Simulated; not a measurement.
# The band structure of BaS

BaS, cubic, space group Fm3̄m (No. 225), a = 6.388 Å. The plot shows bands taken from an RPBE calculation by the program (a plane-wave cutoff of 420 eV and 8 × 8 × 8 k-points). Zero is the top of the valence band.

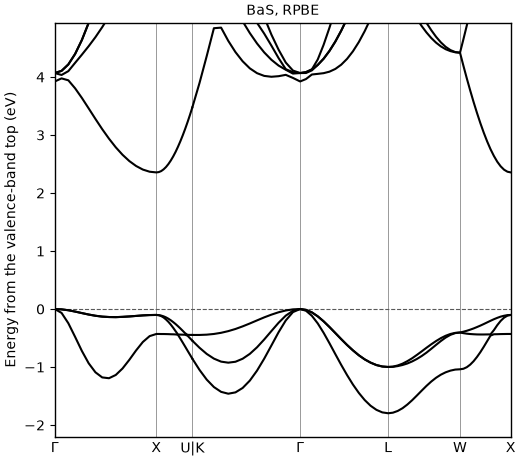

## Read from the plot

1. Where on the path is the highest filled state?
2. Where is the bottom of the conduction band?
3. Is the gap on this path direct, and how large is it?

## Answers

1. At Γ.
2. At X.
3. Indirect, 2.35 eV; the smallest vertical gap is 2.46 eV.

RPBE as a rule gives too small a gap, so the measured one is probably larger. The run leaves out spin–orbit coupling, which splits some of these bands by up to a few tenths of an eV.

Cost of the run (SCF, bands and DOS, RPBE, BaS, 2 atoms, k-mesh 8×8×8, cutoff 420 eV, dense mesh 14×14×14): 3.1 s of wall time on 2 threads of Intel Xeon Platinum 8488C (Sapphire Rapids), shared host.
